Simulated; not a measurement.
# Single-point calculation, with input and output: Ti$_{3}$Al$_{11}$GaH$_{3}$C

The run: single-point calculation of Ti$_{3}$Al$_{11}$GaH$_{3}$C (slab, 19 atoms in the cell). Method and program: DFT, PBE, dispersion d3bj, plane waves, norm-conserving potentials, no spin polarisation.

The structure derives from a Materials Project entry. Figures and captions count atoms from 1; the log counts them from 0 in places.

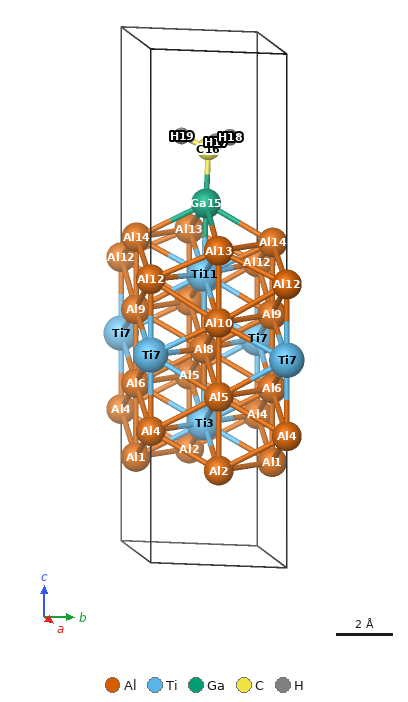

**Figure 1.** The structure as given in the input (ball-and-stick view of the cell of the calculation, with the vacuum cut short, seen slightly off an axis; atoms are numbered from 1 in the order of the input). An atom can appear more than once, as a periodic image.

### Input
```yaml
crystal:
  lattice:
    - [5.0246414113, 0.0, 0.0]
    - [2.159053472, 4.5371256779, 0.0]
    - [0.0, 0.0, 29.4091399322]
  atoms:
    - { symbol: Al, position: [0.5, 0.0, 0.2890257933] }
    - { symbol: Al, position: [0.0, 0.5, 0.2890257933] }
    - { symbol: Ti, position: [0.5, 0.5, 0.3346433573] }
    - { symbol: Al, position: [0.0, 0.0, 0.3346433573] }
    - { symbol: Al, position: [0.0, 0.5, 0.3802609212] }
    - { symbol: Al, position: [0.5, 0.0, 0.3802609212] }
    - { symbol: Ti, position: [0.0001550802, -8.54422e-05, 0.4287786083] }
    - { symbol: Al, position: [0.5001884117, 0.4998420384, 0.4263195021] }
    - { symbol: Al, position: [0.4997243865, -1.71352e-05, 0.4717827417] }
    - { symbol: Al, position: [-1.23074e-05, 0.5002784634, 0.4717806133] }
    - { symbol: Ti, position: [0.4997616633, 0.5003946608, 0.5187398635] }
    - { symbol: Al, position: [-0.0001124543, 0.0001581149, 0.522592094] }
    - { symbol: Al, position: [-0.0043215406, 0.5005262808, 0.5608293613] }
    - { symbol: Al, position: [0.4995663283, 0.0043903288, 0.5608355317] }
    - { symbol: Ga, position: [0.479835623, -0.4801200442, 0.6055416357] }
    - { symbol: C, position: [0.4585134787, -0.4584136556, 0.6728733575] }
    - { symbol: H, position: [0.656389182, -0.4480679137, 0.6867880558] }
    - { symbol: H, position: [0.2642958561, -0.258754955, 0.6830002201] }
    - { symbol: H, position: [0.4385678083, -0.6515423233, 0.686794456] }
basis:
  ecutwfc: 420
kpoints:
  mp_grid: { grid: [7, 7, 1] }
hamiltonian:
  xc: pbe
  dispersion: d3bj
  pseudopotentials: { kind: nc, accuracy: standard }
scf:
  occupations: { method: gaussian, width: 0.1 }
output:
  forces: true
  eigenvalues: true
efield:
  axis: 3
  dipole_correction: true
  ramp_width: 0.04
```

Hardware: 2 threads of Intel Xeon @ 2.70GHz, 189 GiB of memory available, shared host.

Launch command:
```bash
dft run input.yaml --threads 2 --pin off --max-ram 5120MiB --backend cpu --events-out ev --progress --plain --runs-dir out
```

### What the program printed
```
Warning: basis.ecutwfc = 420 eV is below the records' recommended 1142.878222 eV, and the density's cutoff is lower with it unless basis.ecutrho_ratio is high enough to keep the records' density cutoff: compare with a run at a higher cutoff
Engine: dft, x86_64-unknown-linux-gnu
Pseudopotentials: kind: nc
Pseudopotential: Al, nc, valence charge 3, recommended cutoff 544.227725 eV (normal), Al.nc.paw (PseudoDojo's, or run here from an input of PseudoDojo's; its table is named by hamiltonian.pseudopotentials.accuracy)
Pseudopotential: Ti, nc, valence charge 12, recommended cutoff 1142.878222 eV (normal), Ti.nc.paw (PseudoDojo's, or run here from an input of PseudoDojo's; its table is named by hamiltonian.pseudopotentials.accuracy)
Pseudopotential: Ga, nc, valence charge 13, recommended cutoff 1088.45545 eV (normal), Ga.nc.paw (PseudoDojo's, or run here from an input of PseudoDojo's; its table is named by hamiltonian.pseudopotentials.accuracy)
Pseudopotential: C, nc, valence charge 4, recommended cutoff 1115.666836 eV (normal), C.nc.paw (PseudoDojo's, or run here from an input of PseudoDojo's; its table is named by hamiltonian.pseudopotentials.accuracy)
Pseudopotential: H, nc, valence charge 1, recommended cutoff 979.609905 eV (normal), H.nc.paw (PseudoDojo's, or run here from an input of PseudoDojo's; its table is named by hamiltonian.pseudopotentials.accuracy)
Functional definition: PBE
  parameter kappa = 0.804
  parameter beta = 0.06672455060314922
  exchange = pbe_x(kappa = kappa, mu = beta*pi^2/3)
  correlation = pbe_c(beta = beta)
Crystal: 19 atoms, lattice volume = 670.453 Å³
Basis set: ecut = 420 eV, 13085 PW (Γ), exchange–correlation on 72×72×400 points (8 copies of the dense FFT grid, shifted against one another)
Bands: 64, of which v1, the nominal top of the filled ones, is band 45 counted from 1 (44 counted from 0)
Symmetry: 1 space group operations
Space group: P1 (ITA 1), of the structure as read, at distance tolerance 8.8e-5 Å
k-points: 25 of 49 (time reversal used)
Non-local potential: Al, projectors of the file, l = 0: 2, l = 1: 2, l = 2: 2
Non-local potential: Ti, projectors of the file, l = 0: 2, l = 1: 2, l = 2: 2
Non-local potential: Ga, projectors of the file, l = 0: 2, l = 1: 2, l = 2: 2
Non-local potential: C, projectors of the file, l = 0: 2, l = 1: 2
Non-local potential: H, projectors of the file, l = 0: 2, l = 1: 1
Initial density: superposition of atomic densities (neutral atoms: chi_scale 0, normalization atom)
Initial wavefunctions: pseudopotential atomic-orbital guess
Functional: x = pbe(κ = 0.804, μ = 0.2195149727645171), c = pbe(β = 0.06672455060314922)
SCF iter   1: F=—  HF=-7737.210655 eV  |F-HF|=—  |Δ(HF+E_count)|=         —  Δρ=1.57e-1  dr2=9.99e1  ethr=3.10e-3  p=-0.000 e·Å  D=-7.08e-7 V/Å  ΔV_dip=0.00 eV  dr2_dipole=4.48e-1  V_vac-E_F(+/−)=7.09/7.09 eV  ⟨swp⟩=10.4  Hψ=10431  notcnv=0  defer=19
efield: sawtooth ramp at fractional position 0.9679 (placed from the atoms, in the widest stretch of the axis that holds none; the zero of the levels goes with the place), width 0.0400; the density the first Hamiltonian is built on has a dipole p = -0.000 e·Å; the dipole correction subtracts the counter field D = -7.08e-7 V/Å, which shifts the + side's vacuum level by +0.00 eV against the − side's; the planar-averaged density in the ramp window peaks in size at 3.6e-5 e/Å³
preconditioner: auto → LDOS  [insulator: Δε(μ)=0.197 eV  Ē_g=7.379 eV  σ=0.100 eV  W_gap=0.54  n_scr=92 (ndim 8)  ℏωp=11.6 eV  f_vac=0.492  D(μ)=3.90/eV (n_scr^D=8)  ε∞_Penn≈3.5  β→1.0]
SCF iter   2: F=—  HF=-7717.934489 eV  |F-HF|=—  |Δ(HF+E_count)|=    1.93e1  Δρ=6.83e-2  dr2=7.89e1  ethr=3.10e-3  p=-0.011 e·Å  D=-3.05e-3 V/Å  ΔV_dip=0.09 eV  dr2_dipole=5.30e0  V_vac-E_F(+/−)=3.00/2.91 eV  ⟨swp⟩=5.6  Hψ=4814  notcnv=0  defer=328
SCF iter   3: F=—  HF=-7704.023726 eV  |F-HF|=—  |Δ(HF+E_count)|=    1.39e1  Δρ=1.58e-2  dr2=1.67e0  ethr=3.10e-3  p=0.033 e·Å  D=9.01e-3 V/Å  ΔV_dip=-0.26 eV  dr2_dipole=5.82e-3  V_vac-E_F(+/−)=4.19/4.45 eV  ⟨swp⟩=4.5  Hψ=4473  notcnv=0  defer=272
SCF iter   4: F=—  HF=-7703.678420 eV  |F-HF|=—  |Δ(HF+E_count)|=   3.45e-1  Δρ=6.37e-3  dr2=4.48e-1  ethr=1.88e-3  p=0.093 e·Å  D=2.50e-2 V/Å  ΔV_dip=-0.73 eV  dr2_dipole=4.06e-2  V_vac-E_F(+/−)=3.51/4.25 eV  ⟨swp⟩=3.0  Hψ=2936  notcnv=0  defer=286
SCF iter   5: F=—  HF=-7703.606416 eV  |F-HF|=—  |Δ(HF+E_count)|=   7.20e-2  Δρ=2.17e-3  dr2=4.33e-2  ethr=5.04e-4  p=0.061 e·Å  D=1.64e-2 V/Å  ΔV_dip=-0.48 eV  dr2_dipole=2.94e-3  V_vac-E_F(+/−)=3.71/4.19 eV  ⟨swp⟩=2.1  Hψ=2546  notcnv=0  defer=286
SCF iter   6: F=—  HF=-7703.601081 eV  |F-HF|=—  |Δ(HF+E_count)|=   5.33e-3  Δρ=4.96e-4  dr2=2.90e-3  ethr=4.86e-5  p=0.066 e·Å  D=1.78e-2 V/Å  ΔV_dip=-0.52 eV  dr2_dipole=6.21e-4  V_vac-E_F(+/−)=3.65/4.17 eV  ⟨swp⟩=2.0  Hψ=2019  notcnv=0  defer=286
SCF iter   7: F=—  HF=-7703.601617 eV  |F-HF|=—  |Δ(HF+E_count)|=   5.36e-4  Δρ=1.06e-4  dr2=7.78e-5  ethr=3.26e-6  p=0.069 e·Å  D=1.87e-2 V/Å  ΔV_dip=-0.55 eV  dr2_dipole=2.91e-6  V_vac-E_F(+/−)=3.62/4.17 eV  ⟨swp⟩=2.2  Hψ=2050  notcnv=0  defer=286
SCF iter   8: F=—  HF=-7703.600856 eV  |F-HF|=—  |Δ(HF+E_count)|=   7.62e-4  Δρ=4.24e-5  dr2=1.12e-5  ethr=8.74e-8  p=0.068 e·Å  D=1.85e-2 V/Å  ΔV_dip=-0.54 eV  dr2_dipole=1.86e-6  V_vac-E_F(+/−)=3.62/4.17 eV  ⟨swp⟩=2.8  Hψ=2905  notcnv=0  defer=286
SCF iter   9: F=—  HF=-7703.600856 eV  |F-HF|=—  |Δ(HF+E_count)|=   3.06e-7  Δρ=1.08e-5  dr2=7.47e-7  ethr=1.25e-8  p=0.069 e·Å  D=1.86e-2 V/Å  ΔV_dip=-0.55 eV  dr2_dipole=6.14e-9  V_vac-E_F(+/−)=3.62/4.17 eV  ⟨swp⟩=2.6  Hψ=2126  notcnv=0  defer=286
SCF iter  10: F=-7703.600856 eV  HF=-7703.600856 eV  |F-HF|=3.09e-8  |Δ(HF+E_count)|=   5.86e-7  Δρ=3.63e-6  dr2=7.24e-8  ethr=1.12e-10  p=0.069 e·Å  D=1.86e-2 V/Å  ΔV_dip=-0.55 eV  dr2_dipole=1.73e-10  V_vac-E_F(+/−)=3.62/4.17 eV  ⟨swp⟩=34.4  Hψ=14837  notcnv=0
WARN: efield: at this solve's end the planar-averaged density reaches 1.05e-5 e/Å³ inside the ramp window [0.9339, 0.0419] (bound 1e-5 e/Å³), and 8.67e-6 e/Å³ on another of its planes; the window's nearer edge stands 7.27 Å from this solve's nearest atom along the axis. Its work functions, free energy, forces, stress, dipole, levels and responses can be off, and this figure does not tell by how much. A short vacuum, a low `basis.ecutwfc` or `basis.ecutrho_ratio` and negative occupations (`scf.occupations.method`) can put density there. See the manual's quickstart, § The vacuum guard
SCF 1 converged in 10 iterations: F = -7703.600856 eV  dr2 = 7.24e-8
```

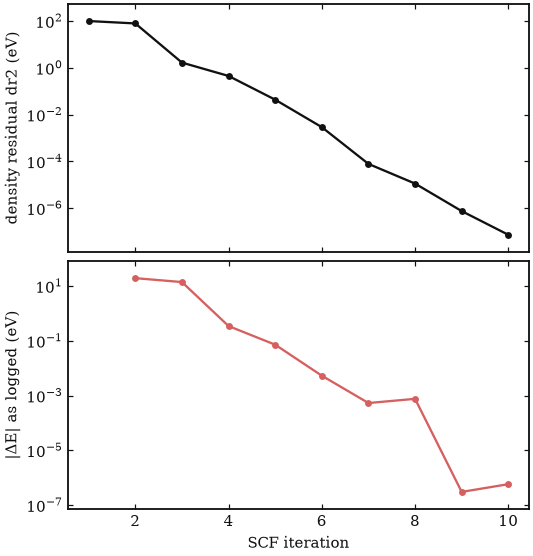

**Figure 2.** Convergence of the self-consistent field: density residual dr2 and size of the energy change against the SCF iteration. The residual falls at every step.

```
SCF converged after 10 iterations
Free energy (F): -7703.600856 eV
Harris-Foulkes:  -7703.600856 eV  (|F-HF|=3.09e-8)
Internal energy: -7703.565192 eV  (E = F + TS)
E sigma→0 (E₀):  -7703.583024 eV
Entropy (-TS):   -0.035664 eV (-1.877 meV/atom)
Fermi energy:    1.304819 eV
Dipole field:    D = 0.018599 V/Å  (p = 0.068912 e·Å, saw-weighted, corrected)
Work function:   Φ+ = 3.6208 eV   Φ− = 4.1682 eV
Levels:          The Fermi level and band energies are counted from a zero that moves with the ramp; work functions are not
Vacuum region:   at the solve's end the planar-averaged density reaches 1.05e-5 e/Å³ inside the ramp window [0.9339, 0.0419] (bound 1e-5 e/Å³), and 8.67e-6 e/Å³ on another of its planes
--- Per-component energies (eV) ---
  E_band       = -1280.915884
  E_kinetic    = 3608.476523
  E_local      = -62418.917292  (includes V_loc(G=0)·N_el)
  E_nonlocal   = -525.349174
  E_hartree    = 29797.215041
  E_xc         = -1645.064815
  E_vxc        = -1540.324943  (∫ρ·V_xc dr)
  E_efield     = 0.000641  (sawtooth field / dipole correction)
  E_vefield    = 0.742920  (∫n·V_field dr)
  E_ewald      = 23485.083708
  E_disp       = -5.009823  (pairwise vdW)
  E_smearing   = -0.035664  (= −TS)
  E_closure    = -0.000000  (closes the sum)
  Σ components = -7703.600856   (vs F -7703.600856, Δ=0.00e0)
--- Forces (eV/Å), atoms counted from 1 ---
  atom   1  Al     0.00047193     0.00098811     0.38126275
  atom   2  Al    -0.00121616     0.00017514     0.38126812
  atom   3  Ti    -0.00010735     0.00077220    -0.19974075
  atom   4  Al     0.00006127    -0.00012947    -0.63360792
  atom   5  Al    -0.00023937     0.00134797     0.02274024
  atom   6  Al    -0.00001553     0.00178438     0.02281617
  atom   7  Ti    -0.00016550    -0.00437362    -0.03297882
  atom   8  Al    -0.00114477    -0.00002535    -0.03153171
  atom   9  Al    -0.00353591     0.00057525     0.01204063
  atom  10  Al     0.00709361     0.00441903     0.01196812
  atom  11  Ti    -0.01403051     0.01247042     0.31996486
  atom  12  Al    -0.01069357     0.01983927     0.06315030
  atom  13  Al     0.06294392     0.01143364     0.08319330
  atom  14  Al    -0.03873891    -0.05152161     0.08283283
  atom  15  Ga    -0.00572040     0.01123982    -0.13425950
  atom  16  C      0.00898112    -0.01205466    -0.57081872
  atom  17  H      0.36086919     0.01163534     0.08464975
  atom  18  H     -0.18502973     0.30624166     0.04931256
  atom  19  H     -0.17972488    -0.31485417     0.08538035
  max |Σ_I F_I| component: 2.36e-3 eV/Å
--- Band table (eV; the first three rows and the last of 25) ---
  k-point 0: bands = ["-57.7859", "-57.6975", "-57.5367", "-34.9404", "-34.8584", "-34.7975", "-34.7802", "-34.6830", "-34.6607", "-34.6112", "-34.6073", "-34.5457", "-15.1761", "-15.0146", "-14.8678", "-14.8183", "-14.6163", "-12.0300", "-8.9208", "-8.1431", "-6.9225", "-5.6361", "-4.7482", "-4.7429", "-3.8934", "-3.0699", "-2.6387", "-2.5575", "-2.2913", "-2.0709", "-1.6124", "-1.5961", "-1.5153", "-1.3957", "-1.2296", "-1.0979", "-1.0572", "-0.9425", "-0.6365", "-0.4126", "-0.1660", "-0.0074", "0.4435", "0.5097", "0.6915", "1.0859", "1.3286", "1.8698", "2.2963", "2.8923", "3.0605", "3.1409", "3.2259", "3.4131", "3.6595", "3.7327", "3.7999", "3.8178", "4.0052", "4.0262", "4.3646", "4.4603", "4.6998", "4.7520"]
  k-point 1: bands = ["-57.7965", "-57.7078", "-57.5464", "-34.9426", "-34.8605", "-34.8036", "-34.7828", "-34.6856", "-34.6674", "-34.6142", "-34.6131", "-34.5480", "-15.2169", "-15.0798", "-14.9231", "-14.8961", "-14.7951", "-12.0335", "-8.7743", "-8.0028", "-6.8032", "-5.5796", "-4.7957", "-4.7543", "-4.1245", "-3.8177", "-3.3991", "-2.7479", "-2.5338", "-1.9183", "-1.8549", "-1.8047", "-1.6060", "-1.3683", "-1.1407", "-0.8578", "-0.7210", "-0.4872", "-0.3932", "-0.2702", "-0.0526", "0.0256", "0.4044", "0.4890", "0.7320", "1.0484", "1.5955", "2.0676", "2.2529", "2.7243", "2.9749", "3.1859", "3.3557", "3.3997", "3.5885", "3.6536", "3.8059", "4.0509", "4.1920", "4.3124", "4.5983", "4.7008", "4.8105", "4.9158"]
  k-point 2: bands = ["-57.7958", "-57.7056", "-57.5483", "-34.9421", "-34.8601", "-34.8088", "-34.7792", "-34.6819", "-34.6723", "-34.6192", "-34.6126", "-34.5449", "-15.2337", "-15.0549", "-14.9077", "-14.8685", "-14.8483", "-12.0186", "-8.3395", "-7.5911", "-6.4823", "-5.6992", "-5.0845", "-4.9092", "-4.7710", "-4.5740", "-3.6715", "-3.4814", "-2.9665", "-2.4778", "-2.1851", "-1.8418", "-1.8030", "-1.6453", "-1.1066", "-0.8204", "-0.5774", "-0.2912", "0.0120", "0.2138", "0.2510", "0.4589", "0.6707", "0.8541", "1.0735", "1.4464", "1.6106", "1.9558", "2.5374", "2.7366", "2.9615", "3.1483", "3.3532", "3.4370", "3.6671", "3.9715", "4.0502", "4.3030", "4.5312", "4.6954", "4.8859", "4.9275", "4.9777", "5.2836"]
  k-point 24: bands = ["-57.7922", "-57.7013", "-57.5454", "-34.9431", "-34.8609", "-34.8073", "-34.7770", "-34.6802", "-34.6703", "-34.6177", "-34.6138", "-34.5428", "-15.2663", "-15.0107", "-14.8872", "-14.8536", "-14.7641", "-12.0012", "-7.2017", "-6.9892", "-6.5913", "-6.3015", "-5.5644", "-5.0685", "-4.9448", "-4.8165", "-4.6524", "-3.7842", "-3.4621", "-3.1135", "-2.6342", "-2.2236", "-1.8797", "-1.1652", "-1.1106", "-0.8713", "-0.5326", "-0.1733", "0.0674", "0.3373", "0.5603", "0.8327", "1.0080", "1.1703", "1.3703", "1.7127", "2.0872", "2.4564", "2.5853", "3.0266", "3.2177", "3.2866", "3.4720", "3.6473", "3.8821", "3.9828", "4.1788", "4.3401", "4.5644", "4.7084", "5.0480", "5.1942", "5.3607", "5.5045"]
```

### Key numbers

- outcome: converged
- electrons treated: 89
- free energy: −7703.6009 eV
- Fermi energy: 1.305 eV
- gap on the k-point mesh: none (metallic)
- largest force (length of the vector): 0.634 eV/Å
- wall time: 82 s (CPU time 2.7 min)
- peak memory: 1.1 GiB

### Notes

Settings chosen away from the usual ones: hamiltonian.pseudopotentials set to {"kind": "nc", "accuracy": "standard"}. These settings are looser than, or depart from, a standard set-up, so the numbers are not reference values for this system. The program warns: the cutoff is below the recommended one; the density in the vacuum is higher than it should be, so vacuum levels may be off.
